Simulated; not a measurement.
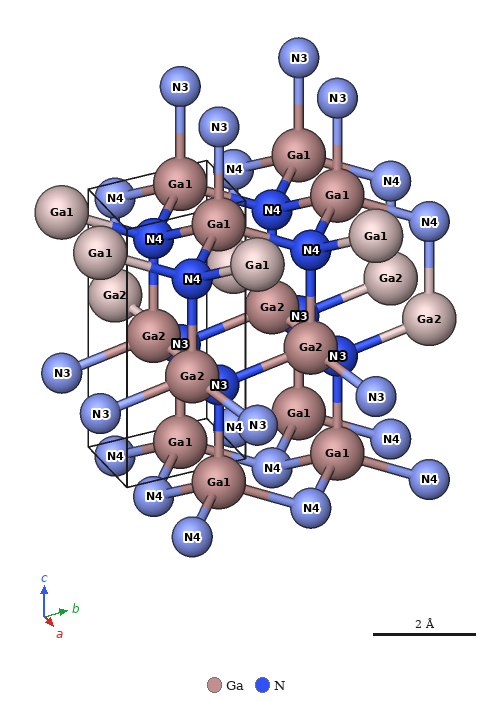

*The structure (ball-and-stick view of the cell of the calculation, repeated 2 × 2 × 1, seen slightly off an axis; neighbours outside the cell are drawn fainter; atoms are numbered from 1 in the order of the input).*

**Phonon calculation, with input and output: GaN**

System: GaN (P6₃mc, 4 atoms in the cell).
Method: DFT, r2SCAN, plane waves, PAW, no spin polarisation.

The structure derives from an entry of the Crystallography Open Database. Figures and captions count atoms from 1; the log counts them from 0 in places.

What the program printed
```
Engine: dft, aarch64-unknown-linux-gnu
Pseudopotentials: kind: paw
Pseudopotential: Ga, paw, valence charge 13, recommended cutoff 500 eV (meta_gga), Ga.paw
Pseudopotential: N, paw, valence charge 5, recommended cutoff 500 eV (meta_gga), N.paw
Functional definition: r2SCAN
  parameter k0 = 0.174
  parameter k1 = 0.065
  parameter a1 = 4.9479
  exchange = r2scan_x(k0 = k0, k1 = k1, a1 = a1)
  correlation = r2scan_c
Crystal: 4 atoms, lattice volume = 46.849 Å³
Basis set: ecut = 500 eV, 1165 PW (Γ), exchange–correlation on 180×180×300 points (125 copies of the dense FFT grid, shifted against one another)
Bands: 22, of which v1, the nominal top of the filled ones, is band 18 counted from 1 (17 counted from 0)
Symmetry: 12 space group operations
k-points: 30 of 256 (time reversal used)
Non-local potential: Ga, projectors of the file, l = 0: 2, l = 1: 2, l = 2: 3, l = 3: 1
Non-local potential: N, projectors of the file, l = 0: 2, l = 1: 2, l = 2: 1
PAW form: soft (Blöchl's): semilocal exchange-correlation on the pseudo side does not see the compensation charge
PAW frozen core: Ga, regenerated for the run's functional (the file was generated under x = pbe(κ = 0.804, μ = 0.2195149727645171), c = pbe(β = 0.06672455060314922))
PAW frozen core: N, regenerated for the run's functional (the file was generated under x = pbe(κ = 0.804, μ = 0.2195149727645171), c = pbe(β = 0.06672455060314922))
PAW one-centre angular grid: Ga, 590 points (default); XC on 160 Gauss nodes
PAW one-centre angular grid: N, 302 points (default); XC on 160 Gauss nodes
Initial density: superposition of atomic densities (neutral atoms: chi_scale 0, normalization atom), corrected by the library's trained network
Initial wavefunctions: pseudopotential atomic-orbital guess
Functional: x = r2scan, c = r2scan; τ floored in thin density (d = 2e-4 eV/Å³)
SCF iter   1: F=—  HF=-8352.692642 eV  |F-HF|=—  |Δ(HF+E_count)|=         —  Δρ=1.23e-2  dr2=2.65e-2  dr2_τ=1.74e-1  ethr=1.77e-3  ⟨swp⟩=4.2  Hψ=2363  notcnv=0  defer=34
preconditioner: auto → Resta (q_TF=auto, 2.611 Å⁻¹)  ε∞=4.5  [insulator: Δε(μ)=2.107 eV  Ē_g=17.434 eV  n_scr=22 (ndim 8)  ℏωp=32.6 eV  f_vac=0.010  ε∞_Penn≈4.5]
SCF iter   2: F=—  HF=-8352.750516 eV  |F-HF|=—  |Δ(HF+E_count)|=   5.79e-2  Δρ=5.75e-3  dr2=9.33e-3  dr2_τ=3.01e-4  ethr=7.37e-5  ⟨swp⟩=2.9  Hψ=1545  notcnv=0  defer=59
SCF iter   3: F=—  HF=-8352.750028 eV  |F-HF|=—  |Δ(HF+E_count)|=   4.88e-4  Δρ=3.62e-3  dr2=2.59e-3  dr2_τ=8.77e-5  ethr=2.59e-5  ⟨swp⟩=3.0  Hψ=1205  notcnv=0  defer=60
SCF iter   4: F=—  HF=-8352.750051 eV  |F-HF|=—  |Δ(HF+E_count)|=   2.39e-5  Δρ=2.85e-4  dr2=2.05e-5  dr2_τ=8.69e-6  ethr=7.20e-6  ⟨swp⟩=3.0  Hψ=1200  notcnv=0  defer=60
SCF iter   5: F=—  HF=-8352.750078 eV  |F-HF|=—  |Δ(HF+E_count)|=   2.64e-5  Δρ=1.32e-4  dr2=4.20e-6  dr2_τ=4.75e-7  ethr=5.69e-8  ⟨swp⟩=2.0  Hψ=1146  notcnv=0  defer=2
SCF iter   6: F=—  HF=-8352.750078 eV  |F-HF|=—  |Δ(HF+E_count)|=   2.85e-7  Δρ=3.91e-5  dr2=7.51e-7  dr2_τ=3.47e-8  ethr=1.17e-8  ⟨swp⟩=2.7  Hψ=1200  notcnv=0
SCF iter   7: F=—  HF=-8352.750077 eV  |F-HF|=—  |Δ(HF+E_count)|=   6.27e-7  Δρ=1.77e-5  dr2=1.45e-7  dr2_τ=9.30e-9  ethr=2.09e-9  ⟨swp⟩=2.1  Hψ=1189  notcnv=0
SCF iter   8: F=—  HF=-8352.750077 eV  |F-HF|=—  |Δ(HF+E_count)|=   2.24e-8  Δρ=8.10e-6  dr2=3.05e-8  dr2_τ=5.33e-10  ethr=4.04e-10  ⟨swp⟩=1.9  Hψ=745  notcnv=0
SCF iter   9: F=—  HF=-8352.750077 eV  |F-HF|=—  |Δ(HF+E_count)|=   5.05e-9  Δρ=1.18e-6  dr2=6.56e-10  dr2_τ=6.28e-12  ethr=8.47e-11  ⟨swp⟩=2.0  Hψ=832  notcnv=0
SCF iter  10: F=-8352.750077 eV  HF=-8352.750077 eV  |F-HF|=3.64e-12  |Δ(HF+E_count)|=  2.67e-10  Δρ=5.56e-8  dr2=1.07e-12  dr2_τ=4.39e-14  ethr=1.00e-12  ⟨swp⟩=4.0  Hψ=3287  notcnv=0
SCF 1 converged in 10 iterations: F = -8352.750077 eV  dr2 = 1.07e-12
  greatest PAW one-centre occupation: 0.995 electrons in one spin orbital (limit 2), on the Ga atom at site 1 (counted from 0), in its partial waves of l = 2
Initial density: handed on by an earlier stage of this run
Initial wavefunctions: those handed on with the density
iter 1 solved again at ethr=1.00e-12 eV; its pass at ethr=3.10e-3 eV (dr2=1.11e-12 eV) is discarded
SCF iter   1: F=—  HF=-8352.750077 eV  |F-HF|=—  |Δ(HF+E_count)|=         —  Δρ=5.55e-8  dr2=1.06e-12  dr2_τ=4.41e-14  ethr=1.00e-12  ⟨swp⟩=2.1  Hψ=3010  notcnv=0
preconditioner: auto → Resta (q_TF=auto, 2.611 Å⁻¹)  ε∞=4.5  [insulator: Δε(μ)=2.145 eV  Ē_g=17.313 eV  n_scr=22 (ndim 8)  ℏωp=32.6 eV  f_vac=0.012  ε∞_Penn≈4.5]
SCF iter   2: F=-8352.750077 eV  HF=-8352.750077 eV  |F-HF|=3.64e-12  |Δ(HF+E_count)|=    0.00e0  Δρ=4.08e-8  dr2=4.59e-13  dr2_τ=1.80e-14  ethr=1.00e-12  ⟨swp⟩=3.0  Hψ=1855  notcnv=0
SCF 2 converged in 2 iterations: F = -8352.750077 eV  dr2 = 4.59e-13
  greatest PAW one-centre occupation: 0.995 electrons in one spin orbital (limit 2), on the Ga atom at site 0 (counted from 0), in its partial waves of l = 2
Symmetry: 2 space group operations
k-points: 78 of 256 (time reversal used)
iter 1 solved again at ethr=1.77e-8 eV; its pass at ethr=3.10e-3 eV (dr2=6.38e-6 eV) is discarded
SCF iter   1: F=—  HF=-8352.750032 eV  |F-HF|=—  |Δ(HF+E_count)|=         —  Δρ=1.07e-4  dr2=3.52e-6  dr2_τ=3.93e-7  ethr=1.77e-8  ⟨swp⟩=3.0  Hψ=8348  notcnv=0  defer=156
SCF iter   2: F=—  HF=-8352.750033 eV  |F-HF|=—  |Δ(HF+E_count)|=   9.62e-7  Δρ=6.13e-5  dr2=1.24e-6  dr2_τ=2.94e-8  ethr=9.78e-9  ⟨swp⟩=2.0  Hψ=2056  notcnv=0  defer=45
SCF iter   3: F=—  HF=-8352.750033 eV  |F-HF|=—  |Δ(HF+E_count)|=   3.08e-7  Δρ=1.32e-5  dr2=4.55e-8  dr2_τ=1.80e-9  ethr=3.46e-9  ⟨swp⟩=2.0  Hψ=3110  notcnv=0  defer=46
SCF iter   4: F=—  HF=-8352.750033 eV  |F-HF|=—  |Δ(HF+E_count)|=   2.40e-8  Δρ=5.63e-6  dr2=9.97e-9  dr2_τ=4.46e-10  ethr=1.26e-10  ⟨swp⟩=2.0  Hψ=3069  notcnv=0  defer=46
SCF iter   5: F=—  HF=-8352.750033 eV  |F-HF|=—  |Δ(HF+E_count)|=   4.77e-9  Δρ=2.41e-6  dr2=1.48e-9  dr2_τ=9.62e-11  ethr=2.77e-11  ⟨swp⟩=2.0  Hψ=3120  notcnv=0  defer=46
SCF iter   6: F=—  HF=-8352.750033 eV  |F-HF|=—  |Δ(HF+E_count)|=   1.26e-9  Δρ=6.81e-7  dr2=1.16e-10  dr2_τ=5.07e-12  ethr=4.10e-12  ⟨swp⟩=2.0  Hψ=3100  notcnv=0  defer=46
SCF iter   7: F=—  HF=-8352.750033 eV  |F-HF|=—  |Δ(HF+E_count)|=  3.64e-12  Δρ=2.28e-7  dr2=2.08e-11  dr2_τ=3.24e-12  ethr=1.00e-12  ⟨swp⟩=2.8  Hψ=2685  notcnv=0  defer=46
SCF iter   8: F=-8352.750033 eV  HF=-8352.750033 eV  |F-HF|=1.82e-12  |Δ(HF+E_count)|=  1.82e-12  Δρ=4.77e-8  dr2=8.19e-13  dr2_τ=7.13e-14  ethr=1.00e-12  ⟨swp⟩=5.0  Hψ=7548  notcnv=0
SCF 3 converged in 8 iterations: F = -8352.750033 eV  dr2 = 8.19e-13
iter 1 solved again at ethr=1.04e-12 eV; its pass at ethr=3.10e-3 eV (dr2=3.75e-10 eV) is discarded
SCF iter   1: F=—  HF=-8352.750033 eV  |F-HF|=—  |Δ(HF+E_count)|=         —  Δρ=1.60e-6  dr2=4.25e-10  dr2_τ=2.11e-8  ethr=1.04e-12  ⟨swp⟩=3.0  Hψ=8526  notcnv=0  defer=98
preconditioner: auto → Resta (q_TF=auto, 2.611 Å⁻¹)  ε∞=4.5  [insulator: Δε(μ)=2.143 eV  Ē_g=17.313 eV  n_scr=22 (ndim 8)  ℏωp=32.6 eV  f_vac=0.012  ε∞_Penn≈4.5]
SCF iter   2: F=—  HF=-8352.750033 eV  |F-HF|=—  |Δ(HF+E_count)|=   1.19e-9  Δρ=9.08e-7  dr2=1.36e-10  dr2_τ=9.69e-12  ethr=1.04e-12  ⟨swp⟩=2.0  Hψ=3119  notcnv=0  defer=98
SCF iter   3: F=—  HF=-8352.750033 eV  |F-HF|=—  |Δ(HF+E_count)|=  3.09e-11  Δρ=3.20e-7  dr2=4.96e-11  dr2_τ=8.79e-12  ethr=1.00e-12  ⟨swp⟩=2.3  Hψ=2036  notcnv=0  defer=98
SCF iter   4: F=-8352.750033 eV  HF=-8352.750033 eV  |F-HF|=1.82e-12  |Δ(HF+E_count)|=  7.28e-12  Δρ=9.89e-8  dr2=4.29e-12  dr2_τ=2.41e-13  ethr=1.00e-12  ⟨swp⟩=4.0  Hψ=7866  notcnv=0
SCF 4 converged in 4 iterations: F = -8352.750033 eV  dr2 = 4.29e-12
iter 1 solved again at ethr=1.63e-8 eV; its pass at ethr=3.10e-3 eV (dr2=5.85e-6 eV) is discarded
SCF iter   1: F=—  HF=-8352.750032 eV  |F-HF|=—  |Δ(HF+E_count)|=         —  Δρ=1.09e-4  dr2=5.97e-6  dr2_τ=6.17e-7  ethr=1.63e-8  ⟨swp⟩=2.4  Hψ=8138  notcnv=0  defer=99
preconditioner: auto → Resta (q_TF=auto, 2.611 Å⁻¹)  ε∞=4.5  [insulator: Δε(μ)=2.142 eV  Ē_g=17.313 eV  n_scr=22 (ndim 8)  ℏωp=32.6 eV  f_vac=0.012  ε∞_Penn≈4.5]
SCF iter   2: F=—  HF=-8352.750034 eV  |F-HF|=—  |Δ(HF+E_count)|=   1.58e-6  Δρ=5.52e-5  dr2=1.52e-6  dr2_τ=5.29e-8  ethr=1.63e-8  ⟨swp⟩=2.0  Hψ=2056  notcnv=0  defer=50
SCF iter   3: F=—  HF=-8352.750032 eV  |F-HF|=—  |Δ(HF+E_count)|=   2.03e-6  Δρ=2.28e-5  dr2=2.46e-7  dr2_τ=3.41e-8  ethr=4.22e-9  ⟨swp⟩=2.8  Hψ=3102  notcnv=0  defer=1
SCF iter   4: F=—  HF=-8352.750032 eV  |F-HF|=—  |Δ(HF+E_count)|=   1.71e-8  Δρ=7.90e-6  dr2=2.80e-8  dr2_τ=5.08e-10  ethr=6.85e-10  ⟨swp⟩=2.0  Hψ=2989  notcnv=0  defer=1
SCF iter   5: F=—  HF=-8352.750032 eV  |F-HF|=—  |Δ(HF+E_count)|=   6.44e-9  Δρ=2.67e-6  dr2=3.44e-9  dr2_τ=2.73e-10  ethr=7.77e-11  ⟨swp⟩=2.0  Hψ=3097  notcnv=0  defer=1
SCF iter   6: F=—  HF=-8352.750032 eV  |F-HF|=—  |Δ(HF+E_count)|=   1.42e-9  Δρ=1.05e-6  dr2=3.25e-10  dr2_τ=1.46e-11  ethr=9.56e-12  ⟨swp⟩=2.0  Hψ=3115  notcnv=0  defer=1
SCF iter   7: F=—  HF=-8352.750032 eV  |F-HF|=—  |Δ(HF+E_count)|=  1.82e-10  Δρ=2.50e-7  dr2=3.75e-11  dr2_τ=1.26e-12  ethr=1.00e-12  ⟨swp⟩=2.2  Hψ=3087  notcnv=0  defer=1
SCF iter   8: F=-8352.750032 eV  HF=-8352.750032 eV  |F-HF|=0.00e0  |Δ(HF+E_count)|=  1.46e-11  Δρ=5.80e-8  dr2=2.15e-12  dr2_τ=4.67e-14  ethr=1.00e-12  ⟨swp⟩=5.0  Hψ=7501  notcnv=0
SCF 5 converged in 8 iterations: F = -8352.750032 eV  dr2 = 2.15e-12
iter 1 solved again at ethr=1.13e-11 eV; its pass at ethr=3.10e-3 eV (dr2=4.08e-9 eV) is discarded
SCF iter   1: F=—  HF=-8352.750032 eV  |F-HF|=—  |Δ(HF+E_count)|=         —  Δρ=5.60e-6  dr2=3.23e-9  dr2_τ=4.78e-9  ethr=1.13e-11  ⟨swp⟩=2.0  Hψ=7945  notcnv=0  defer=99
preconditioner: auto → Resta (q_TF=auto, 2.611 Å⁻¹)  ε∞=4.5  [insulator: Δε(μ)=2.144 eV  Ē_g=17.313 eV  n_scr=22 (ndim 8)  ℏωp=32.6 eV  f_vac=0.012  ε∞_Penn≈4.5]
SCF iter   2: F=—  HF=-8352.750032 eV  |F-HF|=—  |Δ(HF+E_count)|=   1.94e-9  Δρ=2.56e-6  dr2=5.63e-10  dr2_τ=7.28e-12  ethr=8.96e-12  ⟨swp⟩=2.0  Hψ=2893  notcnv=0  defer=99
SCF iter   3: F=—  HF=-8352.750032 eV  |F-HF|=—  |Δ(HF+E_count)|=  1.09e-11  Δρ=6.24e-7  dr2=4.76e-11  dr2_τ=1.43e-12  ethr=1.56e-12  ⟨swp⟩=2.0  Hψ=2660  notcnv=0  defer=99
SCF iter   4: F=-8352.750032 eV  HF=-8352.750032 eV  |F-HF|=5.46e-12  |Δ(HF+E_count)|=  1.82e-12  Δρ=1.12e-7  dr2=2.14e-12  dr2_τ=9.86e-14  ethr=1.00e-12  ⟨swp⟩=5.2  Hψ=7680  notcnv=0
SCF 6 converged in 4 iterations: F = -8352.750032 eV  dr2 = 2.14e-12
SCF converged after 2 iterations
Free energy (F): -8352.750077 eV
Harris-Foulkes:  -8352.750077 eV  (|F-HF|=3.64e-12)
Internal energy: -8352.750077 eV  (E = F + TS)
E sigma→0 (E₀):  -8352.750077 eV
Fermi energy:    9.042993 eV
--- Per-component energies (eV) ---
  E_band       = -43.953921
  E_kinetic    = 491.860552
  E_local      = -3950.123277  (includes V_loc(G=0)·N_el)
  E_nonlocal   = 952.802257
  E_hartree    = 1818.615934
  E_xc         = -242.590654
  E_vxc        = -285.947256  (∫ρ·V_xc dr)
  E_paw        = -4274.940347  (= ΣΔE_a)
  E_vpaw       = -905.418794  (= ΣTr[D̂ρ^β])
  E_aug_tail   = -0.000001  (compensation charges beyond the density's cutoff)
  E_vtau       = 15.640694  (kinetic-family band-sum trace: ∫τ·v_τ [+ j·A + Jᵃ·Aᵃ] dr)
  E_ewald      = -3147.009272
  E_core_change = -1.365269  (= ΣΔE_core)
  E_smearing   = -0.000000  (= −TS)
  E_closure    = 0.000000  (closes the sum)
  Σ components = -8352.750077   (vs F -8352.750077, Δ=0.00e0)
--- Forces (eV/Å), atoms counted from 1 ---
  atom   1  Ga    -0.00000000    -0.00000000    -0.00003669
  atom   2  Ga     0.00000000     0.00000000    -0.00003669
  atom   3  N      0.00000000    -0.00000000     0.00003683
  atom   4  N      0.00000000     0.00000000     0.00003683
  max |Σ_I F_I| component: 2.82e-7 eV/Å
--- Band table (eV; the first three rows and the last of 30) ---
  k-point 0: bands = ["-7.5163", "-6.6282", "-4.8286", "-4.8143", "-4.8143", "-4.7530", "-4.7530", "-4.5597", "-4.5597", "-4.4703", "-4.4703", "-3.3351", "2.0475", "8.0128", "8.0128", "9.0115", "9.0430", "9.0430", "11.1878", "13.6743", "18.8314", "19.4640"]
  k-point 1: bands = ["-7.3515", "-6.7087", "-4.8097", "-4.8097", "-4.7662", "-4.7662", "-4.7658", "-4.5426", "-4.5426", "-4.4797", "-4.4797", "-3.8135", "3.0411", "7.4990", "8.1573", "8.1573", "8.8858", "8.8858", "12.4156", "13.7757", "18.4176", "19.1384"]
  k-point 2: bands = ["-6.9856", "-6.9856", "-4.7921", "-4.7921", "-4.7921", "-4.7921", "-4.5074", "-4.5074", "-4.5074", "-4.5074", "-4.4710", "-4.4710", "5.1718", "5.1718", "8.5151", "8.5151", "8.5151", "8.5151", "13.6231", "13.6231", "18.0698", "18.0698"]
  k-point 29: bands = ["-6.4654", "-6.4654", "-4.7001", "-4.7001", "-4.6714", "-4.6714", "-4.5467", "-4.5467", "-4.5096", "-4.5096", "-2.9887", "-2.9887", "2.8559", "2.8559", "5.1794", "5.1794", "7.5433", "7.5433", "15.5029", "15.5029", "17.2416", "17.2416"]
--- Phonons: 4 displaced members + reference (amplitude 0.0025 Å, Σ member SCF iterations 24) ---
  symmetry images taken by strict's conditions (phonons.symmetry_images: auto; settled by no image being taken that strict refuses)
  ASR residual: 1.991e-4 → 0.000e0 eV/Å²; symmetrization residual: 1.181e-4 eV/Å²
  largest component of a force at the reference: 3.7e-5 eV/Å
  ASR residual per site (eV/Å²): 1.99e-4 1.99e-4 6.32e-5 6.32e-5
  Γ frequencies (cm⁻¹): 0.00 0.00 0.00 143.47 143.47 325.23 506.10 529.99 529.99 537.90 537.90 670.68
  density of states and harmonic sums: on the 22×22×12 q-mesh, interpolated from the force constants of a 1×1×1 supercell (no non-analytic term)
  largest difference from the sums on the solved wave vectors: F 3.33e-1 eV, S 5.92e-4 and C_V 2.58e-4 eV/K
  zero-point energy: 0.274603 eV/cell   skipped modes (ω ≤ 0): 3   left out of the sums: 4.30e-5 of the cell's modes: C_V's classical limit lies that fraction below 3 k_B per atom; for a crystal, a wire or a layer, F and S can be off by more, and a phonons.interpolated_qmesh denser along its periods is the remedy for the sampling
```

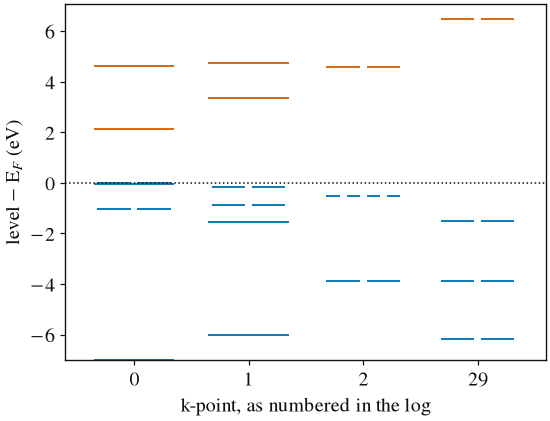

*Kohn–Sham levels near the Fermi level (dotted) at the few k-points that the log prints; levels within 0.02 eV of each other stand side by side.*

Among these points the highest filled and lowest empty levels are 2.14 eV apart, which is the gap on the mesh.

This output came from the following input.

The input
```yaml
crystal:
  lattice:
    - [3.21462037483, 0.0, 0.0]
    - [-1.60731018741, 2.78394290813, 0.0]
    - [0.0, 0.0, 5.23490452636]
  atoms:
    - { symbol: Ga, position: [0.333333333333, 0.666666666667, -0.000928996176] }
    - { symbol: Ga, position: [0.666666666667, 0.333333333333, 0.499071003824] }
    - { symbol: "N", position: [0.333333333333, 0.666666666667, 0.375928996176] }
    - { symbol: "N", position: [0.666666666667, 0.333333333333, 0.875928996176] }
kpoints:
  mp_grid: { grid: [8, 8, 4] }
scf:
  occupations: { method: fixed }
hamiltonian:
  xc: r2scan
  pseudopotentials: { kind: paw }
phonons:
  supercell: [1, 1, 1]
basis:
  ecutrho_ratio: 9
```

Launch command:
```bash
dft run input.yaml --threads 1 --pin off --max-ram 3072MiB --backend cpu --events-out ev --progress --plain --runs-dir out
```

Summary

```csv
quantity,value
outcome,converged
space group (tolerance 0.01 Å),P6₃mc (186)
electrons treated,36
free energy,−8352.7501 eV
Fermi energy,9.043 eV
gap on the k-point mesh,2.14 eV
largest force (length of the vector),under 0.001 eV/Å
hardware,"1 thread of Arm Neoverse V1, 24 GiB of memory available, shared host"
wall time,1.8 min
peak memory,1.1 GiB
```

Notes

Settings chosen away from the usual ones: basis.ecutrho_ratio = 9.
